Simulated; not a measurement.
## The energy per atom of Li2CdCl4 (Imma)

A reference phase for chemical potentials: Li2CdCl4 (Imma).

Calculated with an electronic-structure code; plane-wave PAW DFT, PBEsol; relaxation of a reference phase for chemical potentials; PAW set soft_1.

**1. The starting structure**

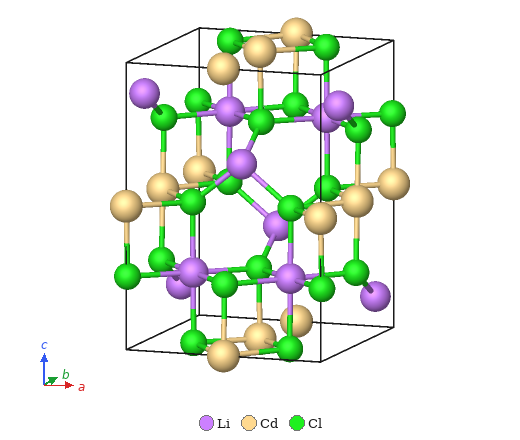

The starting structure, seen slightly off an axis (lithium purple, cadmium orange, chlorine green). This picture shows the conventional cell, with its axes. Bonds to atoms that aren't drawn are left out. Some periodic images of atoms are drawn too.

**2. Reference phase**

Lattice and positions are set free, within the symmetry that the program keeps.

Contents of pbesol/input.yaml:

```yaml
crystal:
  lattice:
    - [-3.7282794, 3.8319047, 5.2529342]
    - [3.7282794, -3.8319047, 5.2529342]
    - [3.7282794, 3.8319047, -5.2529342]
  atoms:
    - { symbol: Li, position: [0.88775131, 0.13775131, 0.75] }
    - { symbol: Li, position: [0.5, 0.0, 0.0] }
    - { symbol: Li, position: [0.5, 0.5, 0.5] }
    - { symbol: Li, position: [0.11224869, 0.86224869, 0.25] }
    - { symbol: Cd, position: [0.5, 0.5, 0.0] }
    - { symbol: Cd, position: [0.0, 0.5, 0.5] }
    - { symbol: Cl, position: [0.27034864, 0.25350381, 0.01684483] }
    - { symbol: Cl, position: [0.74505047, 0.24784777, 0.0027973] }
    - { symbol: Cl, position: [0.73665898, 0.25350381, 0.48315517] }
    - { symbol: Cl, position: [0.74505047, 0.74225317, 0.4972027] }
    - { symbol: Cl, position: [0.25494953, 0.25774683, 0.5027973] }
    - { symbol: Cl, position: [0.26334102, 0.74649619, 0.51684483] }
    - { symbol: Cl, position: [0.25494953, 0.75215223, 0.9972027] }
    - { symbol: Cl, position: [0.72965136, 0.74649619, 0.98315517] }
basis:
  ecutwfc: 420
  xc_grid: 2
hamiltonian:
  xc: pbesol
  pseudopotentials: { kind: paw, paw: { folder: soft_1 }, xc_functional: pbe }
kpoints:
  mp_grid: { grid: [5, 5, 5] }
scf:
  occupations: { method: fermi_dirac, width: 0.01 }
  max_iter: 150
output:
  forces: true
  stress: true
relax:
  f_tol: 0.01
  max_steps: 60
  cell: {}
checkpoint:
  write: "../pbesol.run"
  compress: false
  write_wavefunctions: false
  write_every: 100000
```

Started as:

```
> dft run input.yaml --threads 4 --pin off --max-ram 15073MiB --backend cpu --events-out ev --progress --plain --runs-dir out
```

Numbers of over 12 decimals in the logs are rounded to 6 here.

What it wrote:

```text
[... repeated set-up lines and file paths are left out, and long positions are rounded to six places ...]
Engine: dft, x86_64-unknown-linux-gnu
Pseudopotentials: kind: paw
Pseudopotential: Li, paw, valence charge 3, recommended cutoff 420 eV (normal), soft_1/Li.paw
Pseudopotential: Cd, paw, valence charge 20, recommended cutoff 420 eV (normal), soft_1/Cd.paw
Pseudopotential: Cl, paw, valence charge 7, recommended cutoff 420 eV (normal), soft_1/Cl.paw
Functional definition: PBEsol
  exchange = pbesol_x
  correlation = pbesol_c
Crystal: 14 atoms, lattice volume = 300.182 Å³
Basis set: ecut = 420 eV, 5897 PW (Γ), exchange–correlation on 108×108×108 points (8 copies of the dense FFT grid, shifted against one another)
Bands: 68, of which v1, the nominal top of the filled ones, is band 54 counted from 1 (53 counted from 0)
Symmetry: 8 space group operations
Space group: Imma (ITA 74), of the structure as read, at distance tolerance 6.7e-5 Å
k-points: 27 of 125
Non-local potential: Li, projectors of the file, l = 0: 3, l = 1: 2, l = 2: 1
Non-local potential: Cd, projectors of the file, l = 0: 3, l = 1: 2, l = 2: 2, l = 3: 1
Non-local potential: Cl, projectors of the file, l = 0: 2, l = 1: 2, l = 2: 1
PAW form: soft (Blöchl's): semilocal exchange-correlation on the pseudo side does not see the compensation charge
PAW frozen core: Cd, regenerated for the run's functional, and the local potential with it (the file was generated under x = pbe(κ = 0.804, μ = 0.219515), c = pbe(β = 0.066725))
PAW frozen core: Cl, regenerated for the run's functional, and the local potential with it (the file was generated under x = pbe(κ = 0.804, μ = 0.219515), c = pbe(β = 0.066725))
PAW one-centre angular grid: Li, 110 points (default); XC on 64 Gauss nodes
PAW one-centre angular grid: Cd, 590 points (default); XC on 64 Gauss nodes
PAW one-centre angular grid: Cl, 110 points (default); XC on 64 Gauss nodes
Initial density: superposition of atomic densities (chi_scale 0.1, normalization cell, long waves kept (reshape's long-wave potential 0.21 eV rms))
Initial wavefunctions: pseudopotential atomic-orbital guess
Functional: x = pbesol(κ = 0.804, μ = 0.123457), c = pbesol(β = 0.046)
SCF iter   1: F=—  HF=-25696.083972 eV  |F-HF|=—  |Δ(HF+E_count)|=         —  Δρ=7.66e-2  dr2=2.26e1  ethr=3.10e-3  ⟨swp⟩=9.2  Hψ=8889  notcnv=0  defer=34
preconditioner: auto → Resta (q_TF=auto, 2.301 Å⁻¹)  ε∞=3.2  [insulator: Δε(μ)=2.529 eV  Ē_g=13.356 eV  σ=0.010 eV  W_gap=1.00  n_scr=58 (ndim 8)  ℏωp=19.6 eV  f_vac=0.008  D(μ)=0.00/eV (n_scr^D=0)  ε∞_Penn≈3.2]
SCF iter   2: F=—  HF=-25688.192998 eV  |F-HF|=—  |Δ(HF+E_count)|=    7.89e0  Δρ=1.65e-2  dr2=1.23e0  ethr=3.10e-3  ⟨swp⟩=5.0  Hψ=4215  notcnv=0  defer=181
SCF iter   3: F=—  HF=-25687.846819 eV  |F-HF|=—  |Δ(HF+E_count)|=   3.46e-1  Δρ=7.31e-3  dr2=1.84e-1  ethr=1.14e-3  ⟨swp⟩=3.0  Hψ=3396  notcnv=0  defer=181
SCF iter   4: F=—  HF=-25687.819723 eV  |F-HF|=—  |Δ(HF+E_count)|=   2.71e-2  Δρ=1.48e-3  dr2=1.16e-2  ethr=1.70e-4  ⟨swp⟩=3.0  Hψ=3835  notcnv=0  defer=181
SCF iter   5: F=—  HF=-25687.823229 eV  |F-HF|=—  |Δ(HF+E_count)|=   3.51e-3  Δρ=4.85e-4  dr2=1.23e-3  ethr=1.07e-5  ⟨swp⟩=3.1  Hψ=2685  notcnv=0  defer=181
SCF iter   6: F=—  HF=-25687.824750 eV  |F-HF|=—  |Δ(HF+E_count)|=   1.52e-3  Δρ=1.25e-4  dr2=6.79e-5  ethr=1.13e-6  ⟨swp⟩=3.9  Hψ=3290  notcnv=0  defer=181
SCF iter   7: F=—  HF=-25687.824749 eV  |F-HF|=—  |Δ(HF+E_count)|=   8.89e-7  Δρ=4.05e-5  dr2=7.03e-6  ethr=6.29e-8  ⟨swp⟩=2.1  Hψ=3018  notcnv=0  defer=181
SCF iter   8: F=—  HF=-25687.824754 eV  |F-HF|=—  |Δ(HF+E_count)|=   4.62e-6  Δρ=1.18e-5  dr2=7.72e-7  ethr=6.51e-9  ⟨swp⟩=2.0  Hψ=2596  notcnv=0  defer=181
SCF iter   9: F=-25687.824754 eV  HF=-25687.824754 eV  |F-HF|=2.58e-8  |Δ(HF+E_count)|=   8.65e-7  Δρ=3.56e-6  dr2=6.44e-8  ethr=9.26e-11  ⟨swp⟩=5.1  Hψ=6646  notcnv=0
SCF 1 converged in 9 iterations: F = -25687.824754 eV  dr2 = 6.44e-8
  greatest PAW one-centre occupation: 1.000 electrons in one spin orbital (limit 2), on the Cd atom at site 5 (counted from 0), in its partial waves of l = 0
relax step   1: F+E_penalty+E_count = -25687.82475447 eV  Δ(F+E_penalty+E_count) = +0.000e0 eV  max|allowed force component| = 1.524e-1 eV/Å  Δτ_max = 0.0000 Å  P = -0.881 GPa  Ω = 300.182 Å³  (9 SCF iters, dr2 threshold 1.00e-7 eV, accepted)
[... the SCF cycles and remarks between the steps are left out from here to the last step ...]
relax step   2: F+E_penalty+E_count = -25687.84426382 eV  Δ(F+E_penalty+E_count) = -1.951e-2 eV  max|allowed force component| = 9.991e-2 eV/Å  Δτ_max = 0.0263 Å  P = +0.266 GPa  Ω = 294.325 Å³  energy of the carried Pulay correction = +3.786e-4 eV  (5 SCF iters, dr2 threshold 1.40e-6 eV, accepted)
relax step   3: F+E_penalty+E_count = -25687.84917285 eV  Δ(F+E_penalty+E_count) = -4.909e-3 eV  max|allowed force component| = 1.572e-2 eV/Å  Δτ_max = 0.0142 Å  P = -0.015 GPa  Ω = 294.822 Å³  energy of the carried Pulay correction = +3.460e-4 eV  (4 SCF iters, dr2 threshold 6.24e-7 eV, accepted)
relax step   4: F+E_penalty+E_count = -25687.84946069 eV  Δ(F+E_penalty+E_count) = -2.878e-4 eV  max|allowed force component| = 7.701e-3 eV/Å  Δτ_max = 0.0074 Å  P = -0.010 GPa  Ω = 294.675 Å³  energy of the carried Pulay correction = +3.556e-4 eV  (5 SCF iters, dr2 threshold 1.54e-8 eV, accepted)
Basis set: ecut = 420 eV, 5765 PW (Γ), exchange–correlation on 100×100×100 points (8 copies of the dense FFT grid, shifted against one another)
Initial wavefunctions: pseudopotential atomic-orbital guess (no wavefunctions were taken with the density)
iter 1 solved again at ethr=1.29e-6 eV; its pass at ethr=3.10e-3 eV (dr2=1.39e-3 eV) is discarded
SCF iter   1: F=—  HF=-25687.849209 eV  |F-HF|=—  |Δ(HF+E_count)|=         —  Δρ=1.69e-5  dr2=1.85e-7  ethr=1.29e-6  ⟨swp⟩=8.0  Hψ=14346  notcnv=0  defer=1
eigensolver tolerance schedule: the retry pair's looser diagonalisation over-reported the residual by 7536.84 of it (diagonalisation noise at an unbounded share of the residual, at the tolerance the schedule requests for it); [...]
SCF iter   2: F=—  HF=-25687.849102 eV  |F-HF|=—  |Δ(HF+E_count)|=   1.07e-4  Δρ=8.36e-6  dr2=5.11e-8  ethr=1.71e-10  ⟨swp⟩=3.3  Hψ=4444  notcnv=0  defer=1
SCF iter   3: F=—  HF=-25687.849103 eV  |F-HF|=—  |Δ(HF+E_count)|=   4.05e-8  Δρ=3.20e-6  dr2=8.14e-9  ethr=4.73e-11  ⟨swp⟩=2.4  Hψ=2770  notcnv=0  defer=1
SCF iter   4: F=—  HF=-25687.849103 eV  |F-HF|=—  |Δ(HF+E_count)|=   9.37e-9  Δρ=4.98e-7  dr2=4.17e-10  ethr=7.54e-12  ⟨swp⟩=2.0  Hψ=2554  notcnv=0  defer=1
SCF iter   5: F=-25687.849103 eV  HF=-25687.849103 eV  |F-HF|=1.06e-10  |Δ(HF+E_count)|=  2.00e-10  Δρ=1.56e-7  dr2=8.12e-11  ethr=1.00e-12  ⟨swp⟩=5.0  Hψ=6182  notcnv=0
SCF 5 converged in 5 iterations: F = -25687.849103 eV  dr2 = 8.12e-11
relax step   5: F+E_penalty+E_count = -25687.84910254 eV  Δ(F+E_penalty+E_count) = +3.582e-4 eV  max|allowed force component| = 7.677e-3 eV/Å  Δτ_max = 0.0000 Å  P = -0.010 GPa  Ω = 294.675 Å³  stress off target by 3.36e-2 GPa  SCF on the basis re-selected at this cell (its energy is not comparable with the rows above)  (5 SCF iters)
basis re-selected at this cell: Δ(F+E_penalty+E_count) = +3.582e-4 eV, ΔP = +0.000 GPa vs the last step (what re-selecting the basis moved, of the pressure what is left beyond the Pulay correction that the steps carried, after the strain that the cell walked [...]
SCF converged after 5 iterations
Free energy (F): -25687.849103 eV
Harris-Foulkes:  -25687.849103 eV  (|F-HF|=1.06e-10)
Internal energy: -25687.849103 eV  (E = F + TS)
E sigma→0 (E₀):  -25687.849103 eV
Fermi energy:    4.423793 eV
--- Per-component energies (eV) ---
  E_band       = -1607.453243
  E_kinetic    = 2167.794650
  E_local      = -12183.224183  (includes V_loc(G=0)·N_el)
  E_nonlocal   = 425.535944
  E_hartree    = 5279.231058
  E_xc         = -1197.423160
  E_vxc        = -1365.569980  (∫ρ·V_xc dr)
  E_paw        = -13286.757863  (= ΣΔE_a)
  E_vpaw       = -1210.454133  (= ΣTr[D̂ρ^β])
  E_aug_tail   = 0.002509  (compensation charges beyond the density's cutoff)
  E_ewald      = -6894.319436
  E_core_change = 1.311379  (= ΣΔE_core)
  E_smearing   = -0.000000  (= −TS)
  E_closure    = -0.000000  (closes the sum)
  Σ components = -25687.849103   (vs F -25687.849103, Δ=0.00e0)
--- Forces (eV/Å), atoms counted from 1 ---
  atom   1  Li    -0.00000000    -0.00000000     0.00767671
  atom   2  Li    -0.00000000     0.00000000    -0.00000000
  atom   3  Li    -0.00000000    -0.00000000    -0.00000000
  atom   4  Li     0.00000000     0.00000000    -0.00767671
  atom   5  Cd     0.00000000     0.00000000     0.00000000
  atom   6  Cd     0.00000000    -0.00000000     0.00000000
  atom   7  Cl    -0.00000000     0.00197944    -0.00361216
  atom   8  Cl     0.00490687     0.00000000    -0.00008593
  atom   9  Cl    -0.00000000    -0.00197944    -0.00361216
  atom  10  Cl    -0.00490687    -0.00000000    -0.00008593
  atom  11  Cl     0.00490687     0.00000000     0.00008593
  atom  12  Cl     0.00000000     0.00197944     0.00361216
  atom  13  Cl    -0.00490687    -0.00000000     0.00008593
  atom  14  Cl     0.00000000    -0.00197944     0.00361216
  max |Σ_I F_I| component: 2.17e-18 eV/Å
--- Stress (GPa, compression-positive) ---
       -0.028066       0.000000       0.000000
        0.000000      -0.033621      -0.000000
        0.000000      -0.000000       0.032198
  P = ⅓ Tr σ = -0.0098 GPa (-0.098 kbar)
--- Relaxed structure (4 steps of the walk, 4 accepted, 1 SCFs on fresh bases) ---
  F+E_penalty+E_count = -25687.84910254 eV   max|allowed force component| = 7.677e-3 eV/Å   (the final SCF, on the basis selected at the relaxed cell)
  cell:  # Å, volume = 294.6750 Å³
    - [-3.694074, 3.811520, 5.232143]
    - [3.694074, -3.811520, 5.232143]
    - [3.694074, 3.811520, -5.232143]
  atoms:
    - { symbol: Li, position: [0.891454, 0.141454, 0.75] }
    - { symbol: Li, position: [0.5, 0.0, 2.7755575615628914e-17] }
    - { symbol: Li, position: [0.5, 0.500000, 0.5] }
    - { symbol: Li, position: [0.108546, 0.858546, 0.250000] }
    - { symbol: Cd, position: [0.500000, 0.500000, 0] }
    - { symbol: Cd, position: [0, 0.500000, 0.500000] }
    - { symbol: Cl, position: [0.273680, 0.255084, 0.018596] }
    - { symbol: Cl, position: [0.746063, 0.249334, 0.003270] }
    - { symbol: Cl, position: [0.736488, 0.255084, 0.481404] }
    - { symbol: Cl, position: [0.746063, 0.742793, 0.496730] }
    - { symbol: Cl, position: [0.253937, 0.257207, 0.503270] }
    - { symbol: Cl, position: [0.263512, 0.744916, 0.518596] }
    - { symbol: Cl, position: [0.253937, 0.750666, 0.996730] }
    - { symbol: Cl, position: [0.726320, 0.744916, 0.981404] }
```

Elapsed: 29 s, on 4 threads of Intel Xeon Platinum 8488C (Sapphire Rapids), shared host; peak memory 1.1 GiB; 1.8 min of CPU time.

The steps of the relaxation:

| step | energy less that of the first step (eV) | largest force component (eV/Å) | pressure (GPa) | volume (Å³) |
| --- | --- | --- | --- | --- |
| 1 | 0.0000 | 0.1524 | -0.88 | 300.18 |
| 2 | -0.0195 | 0.0999 | 0.27 | 294.33 |
| 3 | -0.0244 | 0.0157 | -0.02 | 294.82 |
| 4 | -0.0247 | 0.0077 | -0.01 | 294.68 |
| 5* | -0.0243 | 0.0077 | -0.01 | 294.68 |

Relaxation steps marked * repeat the geometry before them on a plane-wave basis chosen anew for their cell, so energy and pressure can jump there.

The run keeps the 8 symmetry operations that it works with, so distortions that break them were not tested.

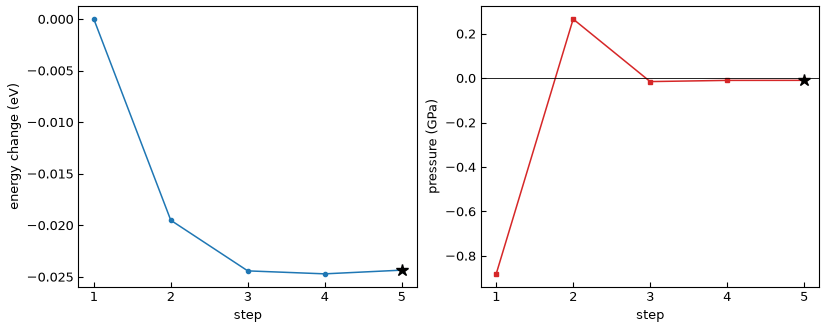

Energy and pressure along the relaxation. Stars mark steps on a basis chosen anew.

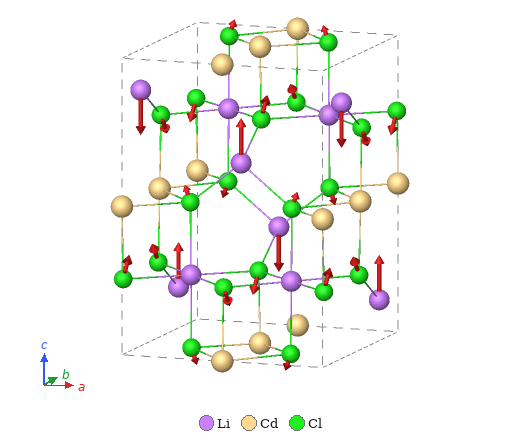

Displacements in the relaxation, exaggerated, measured against the changing cell; the longest in the cell stands for 0.04 Å. Bonds to atoms that aren't drawn are left out. Some periodic images of atoms are drawn too.

| conventional cell, symmetrised | before | after | change |
| --- | --- | --- | --- |
| a (Å) | 7.457 | 7.388 | -0.9 % |
| b (Å) | 7.664 | 7.623 | -0.5 % |
| c (Å) | 10.506 | 10.464 | -0.4 % |
| volume (Å³/atom) | 21.44 | 21.05 | -1.8 % |

The atoms that moved most (Å, as changes of fractional coordinates times the final cell):

| atom | dx | dy | dz | length |
| --- | --- | --- | --- | --- |
| Li4 | 0.000 | 0.000 | -0.039 | 0.039 |
| Li1 | 0.000 | 0.000 | 0.039 | 0.039 |
| Cl12 | 0.000 | 0.013 | -0.017 | 0.021 |
| Cl14 | 0.000 | -0.013 | -0.017 | 0.021 |
| Cl9 | 0.000 | -0.013 | 0.017 | 0.021 |
| Cl7 | 0.000 | 0.013 | 0.017 | 0.021 |
| Cl13 | -0.003 | 0.000 | -0.011 | 0.011 |
| Cl8 | 0.003 | 0.000 | 0.011 | 0.011 |

Final coordinates:

```
Li Cd Cl
1.0
    -3.69407    3.81152    5.23214
     3.69407   -3.81152    5.23214
     3.69407    3.81152   -5.23214
Li Cd Cl
4 2 8
Direct
  0.89145 0.14145 0.75000
  0.50000 0.00000 0.00000
  0.50000 0.50000 0.50000
  0.10855 0.85855 0.25000
  0.50000 0.50000 0.00000
  0.00000 0.50000 0.50000
  0.27368 0.25508 0.01860
  0.74606 0.24933 0.00327
  0.73649 0.25508 0.48140
  0.74606 0.74279 0.49673
  0.25394 0.25721 0.50327
  0.26351 0.74492 0.51860
  0.25394 0.75067 0.99673
  0.72632 0.74492 0.98140
```

This step gave:

- energy per atom on the program's zero: -1834.8464 eV

The relaxation ends with a largest force component of 0.0077 eV/Å and a pressure of -0.01 GPa.

**3. Summary of results**

```json
{
  "formation energy from Li (bcc), Cd (hcp) and Cl (Cl2 molecule)": "-1.564 eV/atom",
  "volume per atom, start and end": "21.44 and 21.05 Å³",
  "cell vectors at the end, lengths": "7.453, 7.453, 7.453 Å"
}
```

**Reading.** The cell shrank by 1.8 % in volume. From the first step to the last the energy fell by 0.024 eV, across changes of basis, and the largest move was 0.039 Å (Li4 and 1 other atom alike). The energy per atom is on the program's own zero and has a meaning only in differences between runs alike.

[Logs are printed without paths, hosts, clocks, repeated set-up lines and the standing remarks that a program may print on its own settings, such as how far it seeks lower states.]

[Elemental Th, Pa, Ac and Ra were run at their measured lattice, without relaxation.]

[Hosts, paths, dates, database ids (printed as entryN), source tags and the programs' standing remarks are cut or masked in the printed files.]
